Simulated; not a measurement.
# LiBe, mode at Γ of 310.4i cm⁻¹, pattern of space group no. 11: energy from the parent against largest atomic shift, fitted and tested on a withheld row

System: LiBe, mode at Γ of 310.4i cm⁻¹, pattern of space group no. 11, 2 Li and 2 Be in the cell. Cell as run: a = 4.003, b = 2.300, c = 4.805 Å, angles 90.0, 90.0, 90.0°, 4 atoms. From the study “What LiBe in Pmma, a phase reached by a soft mode distorts into”.

Method: DFT PBEsol, scalar-relativistic, plane waves, PAW; PAW set soft_1. Settings shared by all rows: cutoff 420 eV, Methfessel-Paxton occupations, smearing width 0.2 eV. Each path keeps the symmetry of its pattern, so a lower phase may lie along a pattern not tried.

The table, with one value held back:

```
largest atomic shift (Å)  energy from the parent (meV/atom)
                       0                               0.00
                    0.04                              -1.28
                    0.08                              -4.89
                    0.14                             -13.54
                    0.22                             -27.72
                    0.32                                  ?
                    0.45                             -48.13
                     0.6                             -22.87
```

What energy from the parent should the row at largest atomic shift = 0.32 Å hold? Fit a suitable law to the other rows.

**Law.** Measured from the parent, where it is zero, the energy is expanded in even powers of the amplitude, as for a mode whose two signs are alike. In symbols, E = c2 u² + c4 u⁴ + c6 u⁶, with energy from the parent in meV/atom.

**Fit.** Least squares on 6 rows gives c2 = -723.113, c4 = 3125.34 and c6 = -3592.21.

```
largest atomic shift (Å)  computed      fit  computed − fit
                    0.04     -1.28   -1.149          -0.131
                    0.08     -4.89   -4.501          -0.389
                    0.14    -13.54  -12.999          -0.541
                    0.22    -27.72  -28.085           0.365
                    0.45    -48.13  -48.101          -0.029
                     0.6    -22.87  -22.875           0.005
```

The quadratic term is negative, so the parent is unstable along this mode; the fit's minimum lies at u = 0.4 Å, 50.4 meV/atom down.

**Prediction.** At largest atomic shift = 0.32 Å the law predicts -45.132 meV/atom. The computed value is -43.15 meV/atom, 1.982 above the prediction (4.4 % of it). The row lies between fitted rows, so this is an interpolation. The miss is 6.3 times the rms residual of the fit, 0.315.

So the prediction fails: the law follows the fitted rows but not this one.

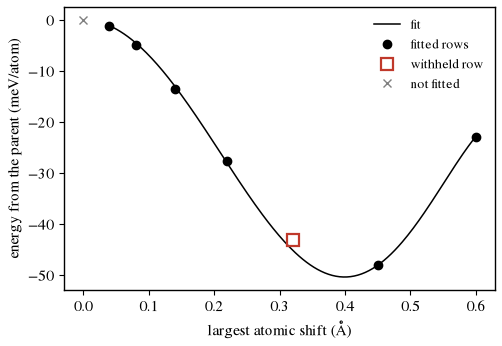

The rows, the fitted law and the withheld row.

Measured cost of this study's runs, whether or not they are used above (PBEsol, LiBe, cutoff 420 eV), all on 4 threads of Arm Neoverse V1, shared host:

| run | atoms | k-mesh | q-mesh | runs | wall time |
| --- | --- | --- | --- | --- | --- |
| SCF | 2 | 6×6×6 to 16×16×16 | – | 3 | 0.26 to 0.75 s each |
| cell relaxation | 2 | 14×14×14 to 16×16×16 | – | 2 | 1.9 to 2.4 s each |
| DFPT phonons | 2 | 16×16×16 | various | 4 | 3.6 to 78 s each |
| SCF | 4 | 16×10×10 to 10×18×10 | – | 28 | 1.6 to 4.8 s each |
| cell relaxation | 4 | 16×10×10 to 10×18×10 | – | 6 | 6.5 to 54 s each |
| DFPT phonons | 4 | 10×10×16 to 10×18×10 | – | 3 | 20 to 27 s each |
| SCF | 8 | 12×10×6 | – | 8 | 3.4 to 3.7 s each |
| cell relaxation | 8 | 12×10×6 to 6×16×8 | – | 2 | 24 to 58 s each |
| DFPT phonons | 8 | 6×16×8 | – | 1 | 83 s |

[Logs are printed without paths, hosts, clocks, repeated set-up lines and the standing remarks that a program may print on its own settings, such as how far it seeks lower states.]

[Hosts, paths, dates, database ids (printed as entryN), source tags and the programs' standing remarks are cut or masked in the printed files.]
